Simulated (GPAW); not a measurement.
**A GW chain in GPAW: SrAlSiH (P3m1)**

Wanted: ground state, empty states, screening and self-energy for SrAlSiH (P3m1).

Method: LDA and many-body steps on it, plane waves, in GPAW 26.7.0.

### 1. The structure

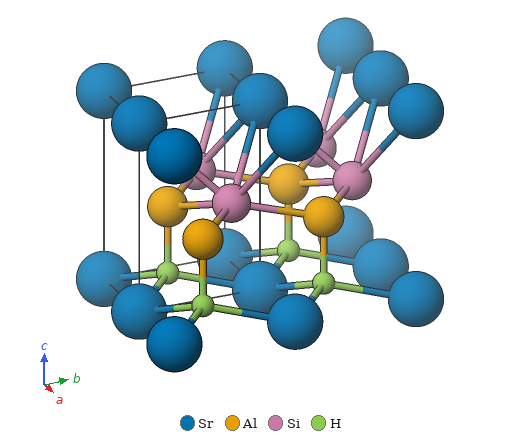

The cell as given, slightly off an axis (strontium blue, aluminium orange, silicon pink, hydrogen green). 2×2×1 cells are drawn. Bonds to atoms that aren't drawn are left out. Some periodic images of atoms are drawn too.

Coordinates:

```cif
data_structure
_symmetry_space_group_name_H-M 'P 1'
_symmetry_Int_Tables_number 1
_cell_length_a 4.2294
_cell_length_b 4.2294
_cell_length_c 4.9648
_cell_angle_alpha 90.000
_cell_angle_beta 90.000
_cell_angle_gamma 120.000
_cell_volume 76.91
loop_
_atom_site_label
_atom_site_type_symbol
_atom_site_fract_x
_atom_site_fract_y
_atom_site_fract_z
_atom_site_occupancy
Sr1 Sr 0.00000 0.00000 0.00018 1
Al2 Al 0.66667 0.33333 0.46043 1
Si3 Si 0.33333 0.66667 0.55473 1
H4 H 0.66667 0.33333 0.10765 1
```

The cell and positions are those that the Materials Project relaxed with its own functionals (PBE, PBE+U or r2SCAN), kept fixed.

### 2. Ground state

This step: GPAW 26.7.0; DFT, LDA, plane waves, PAW.

The ground-state density comes first.

run.py reads:

```python
import json
import numpy as np
from gpaw.mpi import world
from ase import Atoms
from gpaw import GPAW, PW, FermiDirac

atoms = Atoms(['Sr', 'Al', 'Si', 'H'],
    cell=[[4.2293907080, 0.0000000000, 0.0000000000],
      [-2.1146953540, 3.6627597956, 0.0000000000],
      [0.0000000000, 0.0000000000, 4.9647840000]],
    scaled_positions=[[0.0000000000, 0.0000000000, 0.0001850000],
      [0.6666666667, 0.3333333333, 0.4604260000],
      [0.3333333333, 0.6666666667, 0.5547350000],
      [0.6666666667, 0.3333333333, 0.1076540000]],
    pbc=(True, True, True))
calc = GPAW(mode=PW(600),
    xc='LDA',
    kpts={'size': (6, 6, 6), 'gamma': True},
    occupations=FermiDirac(0.001),
    nbands=-8,
    convergence={'density': 1e-6, 'bands': -3},
    maxiter=100,
    txt='gs.txt')
atoms.calc = calc
res = {'energy': atoms.get_potential_energy()}
kpts = calc.get_ibz_k_points()
res['kpts'] = kpts
res['eigenvalues'] = [calc.get_eigenvalues(kpt=k) for k in range(len(kpts))]
res['n_electrons'] = calc.get_number_of_electrons()
calc.write('gs.gpw')

if world.rank == 0:
    with open('result.json', 'w') as f:
        json.dump(res, f, default=lambda x: x.tolist())
```

The run is started by

```
mpirun -n 4 gpaw python run.py
```

Numbers of over 12 decimals in the logs are rounded to 6 here.

The log of the run:

```text
__  _  _
 | _ |_)|_||  |
 |__||  | ||/\| - 26.7.0

Input parameters:
  mode=PW(ecut=600.0),
  convergence={'density': 1e-06, 'bands': -3},
  kpts=MonkhorstPack(size=(6, 6, 6), gamma=True),
  maxiter=100,
  nbands=-8,
  occupations=Occupations(name='fermi-dirac', width=0.001, fixmagmom=False),
  xc=XC(name='LDA')
  [... matrices ...]
Diagonalizing LCAO Hamiltonian
Converting LCAO to pw mode

         Si
             Al

             H
       Sr

Atoms  # Å, Bohr magnetons
|   | symbol |         x |        y |        z |    initial magnetic moments |
| 0 |     Sr |  0.000000 | 0.000000 | 0.000918 | ( 0.0000,  0.0000,  0.0000) |
| 1 |     Al |  2.114695 | 1.220920 | 2.285916 | ( 0.0000,  0.0000,  0.0000) |
| 2 |     Si | -0.000000 | 2.441840 | 2.754139 | ( 0.0000,  0.0000,  0.0000) |
| 3 |      H |  2.114695 | 1.220920 | 0.534479 | ( 0.0000,  0.0000,  0.0000) |

Unit cell  # Å
| periodic |         x |        y |        z |  lengths |     angles |
|      yes |  4.229391 | 0.000000 | 0.000000 | 4.229391 |  90.000000 |
|      yes | -2.114695 | 3.662760 | 0.000000 | 4.229391 |  90.000000 |
|      yes |  0.000000 | 0.000000 | 4.964784 | 4.964784 | 120.000000 |

Number of symmetries: 6
Symmetry operations  # r_c * U_cc + t_c -> r_c
|   | kind |            matrix            |
| 0 |  σ   |  1, 1, 0,  0,-1, 0,  0, 0, 1 |
| 1 |  E   |  1, 0, 0,  0, 1, 0,  0, 0, 1 |
| 2 |  C3  |  0, 1, 0, -1,-1, 0,  0, 0, 1 |
| 3 |  σ   |  0,-1, 0, -1, 0, 0,  0, 0, 1 |
| 4 |  σ   | -1, 0, 0,  1, 1, 0,  0, 0, 1 |
| 5 |  C3  | -1,-1, 0,  1, 0, 0,  0, 0, 1 |

BZ-sampling:
  Number of BZ points: 216
  Number of IBZ points: 34

  Monkhorst-Pack size: [6, 6, 6]
  Monkhorst-Pack shift: [0.083333, 0.083333, 0.083333]

K-points  # in reciprocal-cell coordinates
|     |                                coordinates |     weight |
|   0 | (  0.00000000,   0.00000000,   0.00000000) | 0.00462963 |
|   1 | (  0.00000000,   0.00000000,   0.16666667) | 0.00925926 |
|   2 | (  0.00000000,   0.00000000,   0.33333333) | 0.00925926 |
|   3 | (  0.00000000,   0.00000000,   0.50000000) | 0.00462963 |
|   4 | (  0.16666667,   0.00000000,  -0.33333333) | 0.02777778 |
|   5 | (  0.16666667,   0.00000000,  -0.16666667) | 0.02777778 |
|   6 | (  0.16666667,   0.00000000,   0.00000000) | 0.02777778 |
|   7 | (  0.16666667,   0.00000000,   0.16666667) | 0.02777778 |
|   8 | (  0.16666667,   0.00000000,   0.33333333) | 0.02777778 |
|   9 | (  0.16666667,   0.00000000,   0.50000000) | 0.02777778 |
| ... |                                            |            |
|  33 | (  0.50000000,   0.50000000,   0.50000000) | 0.01388889 |

Plane wave coefficients: 2612
Cutoff: 600.0 eV

Spin-components: 1 (collinear spins)
Bands:           17
Projectors:      18
Spin-degeneracy: 2
Datatype:        complex128

  Storage: CPU
  Wave functions: 23_647_136 bytes (5_911_784 per core)
  Projectors: 43_121_248 bytes (10_780_312 per core)
  [... matrices ...]
Parallelization:
  kpt:    4
  domain: 1
  band:   1

Density:
  Valence electrons: 18.0
  Components: 1
  Grid points: [24 24 30]
  Charge: 0.0  # |e|

Potential:
  Grid points: [24 24 30]

species:
  Sr:
    name:    Strontium
    Z:       38.0
    valence: 10
    core:    28
    charge:  0.0  # [|e|]
    compensation charges:
      type: gauss
      rc: 0.40  # [Å]
      lmax: 2
    cutoffs:
      filter: 2.39  # [Å]
      core: 1.85  # [Å]
    projectors
    | kind |    occ | energy [eV] | rcut [Å] |
    |   4s |  2.000 |     -40.901 |    1.291 |
    |   5s |  2.000 |      -3.641 |    1.291 |
    |   4p |  6.000 |     -22.864 |    1.291 |
    |    p |        |       4.348 |    1.291 |
    |    d |        |       0.000 |    1.254 |

    Using partial waves for Sr as LCAO basis

  Al:
    name:    Aluminium
    Z:       13.0
    valence: 3
    core:    10
    charge:  0.0  # [|e|]
    compensation charges:
      type: gauss
      rc: 0.34  # [Å]
      lmax: 2
    cutoffs:
      filter: 1.91  # [Å]
      core: 2.36  # [Å]
    projectors
    | kind |    occ | energy [eV] | rcut [Å] |
    |   3s |  2.000 |      -7.830 |    1.085 |
    |   3p |  1.000 |      -2.783 |    1.085 |
    |    s |        |      19.382 |    1.085 |
    |    p |        |      24.428 |    1.085 |
    |    d |        |       0.000 |    1.085 |

    Using partial waves for Al as LCAO basis

  Si:
    name:    Silicon
    Z:       14.0
    valence: 4
    core:    10
    charge:  0.0  # [|e|]
    compensation charges:
      type: gauss
      rc: 0.33  # [Å]
      lmax: 2
    cutoffs:
      filter: 1.86  # [Å]
      core: 2.06  # [Å]
    projectors
    | kind |    occ | energy [eV] | rcut [Å] |
    |   3s |  2.000 |     -10.878 |    1.058 |
    |   3p |  2.000 |      -4.162 |    1.058 |
    |    s |        |      16.334 |    1.058 |
    |    p |        |      23.049 |    1.058 |
    |    d |        |       0.000 |    1.058 |

    Using partial waves for Si as LCAO basis

  H:
    name:    Hydrogen
    Z:       1.0
    valence: 1
    core:    0
    charge:  0.0  # [|e|]
    compensation charges:
      type: gauss
      rc: 0.15  # [Å]
      lmax: 2
    cutoffs:
      filter: 0.85  # [Å]
      core: 0.53  # [Å]
    projectors
    | kind |    occ | energy [eV] | rcut [Å] |
    |   1s |  1.000 |      -6.353 |    0.476 |
    |    s |        |      20.858 |    0.476 |
    |    p |        |       0.000 |    0.476 |

    Using partial waves for H as LCAO basis

Reference energy: -100845.998512  # eV

eigensolver:
  PPCG
  Converge bands: -3
  niter=2

density mixing:
  MSR1-Mixer
  Pratt-step length: 0.05
  Maximum mixing coefficient: 0.75
  Old densities: 10
  SVD Regularization: 0.005
  Good broyden scale: 1.0
  Trust region scale: 1.0
  Backstep threshold: 4.0
  History deletion threshold: 6.0
  Fourier metric: weight=20.0, sigma=0.015

occupation numbers:
  Fermi-Dirac:
    width: 0.0010  # eV

poisson solver:
  ecut: 4800.0  # eV

xc functional:
  name: None

Initialization done in: 0.802 s

convergence criteria:
- Maximum integral of absolute [dens]ity change: 1e-06 electrons / valence electron
- Maximum [total energy] change in last 3 cyles: 0.0005 eV / valence electron
- Maximum integral of absolute [eigenst]ate change: 4e-08 eV^2 / valence electron
maximum number of iterations: 100

SCF iterations
|iter     |     time |      energy | eigst |  dens |
|iter:   1|  |  -18.059471 | +1.06 |       |
|iter:   2|  |  -17.971635 | +0.14 | -0.95 |
|iter:   3|  |  -17.509852 | -0.47 | -0.99 |
|iter:   4|  |  -17.482535 | -1.26 | -1.54 |
|iter:   5|  |  -17.482399 | -1.71 | -2.16 |
|iter:   6|  |  -17.482438c| -2.42 | -2.49 |
|iter:   7|  |  -17.482438c| -2.71 | -3.45 |
|iter:   8|  |  -17.482438c| -3.55 | -3.92 |
|iter:   9|  |  -17.482438c| -4.61 | -4.50 |
|iter:  10|  |  -17.482438c| -5.60 | -5.21 |
|iter:  11|  |  -17.482438c| -6.42 | -5.92 |
|iter:  12|  |  -17.482438c| -6.97 | -6.40c|
|iter:  13|  |  -17.482438c| -8.13c| -7.16c|

Converged in 13 steps
SCF loop duration: 5.547 s (0.427 s/step)
Energy contributions relative to reference atoms: (reference = -100845.998512)
  [... matrices ...]
Energy contributions:
  Kinetic:          14.743568
  Coulomb:         -10.813332
  Zero:             -0.259767
  External:          0.000000
  Xc:              -21.152907
  Entropy:          -0.000000
  Spinorbit:         0.000000
  ----------------------------
  Free energy:     -17.482438
  Extrapolated:    -17.482438

dipole moment: (-7.914062, -14.552078, -19.970241)  # |e|*Ang

Fermi level: 5.475
Eigenvalues  # (at kpt = [0.000, 0.000, 0.000])
| band index |      eig [eV] | occ [0-2] |
|          0 |       -29.934 |     2.000 |
|          1 |       -12.096 |     2.000 |
|          2 |       -11.925 |     2.000 |
|          3 |       -11.925 |     2.000 |
|          4 |        -4.268 |     2.000 |
|          5 |         0.714 |     2.000 |
|          6 |         3.644 |     2.000 |
|          7 |         4.435 |     2.000 |
|          8 |         4.435 |     2.000 |
|          9 |         6.546 |     0.000 |
|         10 |         8.007 |     0.000 |
|         11 |         8.007 |     0.000 |
|         12 |         9.328 |     0.000 |
|         13 |         9.328 |     0.000 |
|         14 |         9.631 |     0.000 |
|         15 |         9.631 |     0.000 |
|         16 |         9.693 |     0.000 |

Gap: 0.540 eV
Transition (v -> c):
  (s=0, k=3, n=8, [0.00, 0.00, 0.50]) -> (s=0, k=30, n=9, [0.50, 0.50, 0.00])
Direct/indirect transitions are different
Direct gap: 1.228 eV
Transition at: (s=0, k=30, n=8, [0.50, 0.50, 0.00])
# Writing to gs.gpw (mode='')
  [... matrices ...]
```

Elapsed: 7.8 s, on 4 MPI ranks of Arm Neoverse V2, shared host; peak memory 0.71 GiB; 31 s of CPU time.

Numbers from this step:

* total energy: -17.48 eV
* gap: 0.5399 eV
* k of the valence top: 0, 0, 0.5
* k of the conduction bottom: 0.5, 0.5, 0
* least direct gap: 1.228 eV

The gap is indirect, with the least direct gap 0.69 eV higher.

### 3. Empty states on the mesh, 3×3×2 mesh, 268 bands

The sums over transitions need many empty states on a uniform mesh; this step solves for them.

run.py reads:

```python
import json
import numpy as np
from gpaw.mpi import world
from gpaw import GPAW

calc = GPAW('gs.gpw').fixed_density(kpts={'size': (3, 3, 2), 'gamma': True},
    parallel={'domain': 1, 'band': 1},
    txt='nscf.txt')
calc.diagonalize_full_hamiltonian(nbands=268)
calc.write('full.gpw', mode='all')
res = {}
kpts = calc.get_ibz_k_points()
res['kpts'] = kpts
res['eigenvalues'] = [calc.get_eigenvalues(kpt=k) for k in range(len(kpts))]
res['n_electrons'] = calc.get_number_of_electrons()

if world.rank == 0:
    with open('result.json', 'w') as f:
        json.dump(res, f, default=lambda x: x.tolist())
```

The run is started by

```
mpirun -n 4 gpaw python run.py
```

The log of the run:

```text
Diagonalizing LCAO Hamiltonian
Converting LCAO to pw mode
convergence criteria:
- Maximum integral of absolute [eigenst]ate change: 4e-08 eV^2 / valence electron
maximum number of iterations: 100

SCF iterations
|iter     |     time |      energy | eigst |  dens |
|iter:   1|  |             | +1.08 |       |
|iter:   2|  |             | +0.26 |       |
|iter:   3|  |             | -0.12 |       |
[...]
|iter:  25|  |             | -6.90 |       |
|iter:  26|  |             | -7.36 |       |
|iter:  27|  |             | -8.20c|       |
SCF steps: 27
  __  _  _
 | _ |_)|_||  |
 |__||  | ||/\| - 26.7.0

Input parameters:
  mode=PW(ecut=600.0),
  convergence={'density': 1e-06, 'bands': -3},
  gpts=array([24, 24, 30]),
  kpts=MonkhorstPack(size=(3, 3, 2), gamma=True),
  maxiter=100,
  nbands=17,
  occupations=Occupations(name='fermi-dirac', width=0.001, fixmagmom=False),
  parallel={'domain': 1, 'band': 1},
  xc=XC(name='LDA')
Matrix size: 2557x2557
# Writing to full.gpw (mode='all')
  [... matrices ...]

timing:  # [seconds]
  Total: 25.968  # ━━━━━━━━━━━━━━━━━━━━━━━━━━━━━━━━━━━━━━━━━━━━━━━━━━━━━━━━━━
```

Elapsed: 30 s, on 4 MPI ranks; peak memory 2.4 GiB.

This step gave:

| Property | Result |
| --- | --- |
| gap | 0.9054 eV |
| k of the valence top | 0, 0, 0.5 |
| k of the conduction bottom | 0.3333, 0, 0 |
| least direct gap | 1.727 eV |
| k points computed | 6 |
| lowest point of the top converged band, above the valence top | 117.5008 eV |

On this mesh the gap is 0.905 eV. The earlier step found 0.540 eV, so this mesh misses an edge.

(Continued in part 2 of 2.)

[Paths, hosts, dates, memory and timing lines, banners, echoed tables and standing remarks are left out of the program output.]

[Logs are printed without paths, hosts, clocks, repeated set-up lines and the standing remarks that a program may print on its own settings, such as how far it seeks lower states.]

[Runs of the session that timed out or met a known fault of the program may be left out.]

[Hosts, paths, dates, database ids (printed as entryN), source tags and the programs' standing remarks are cut or masked in the printed files.]
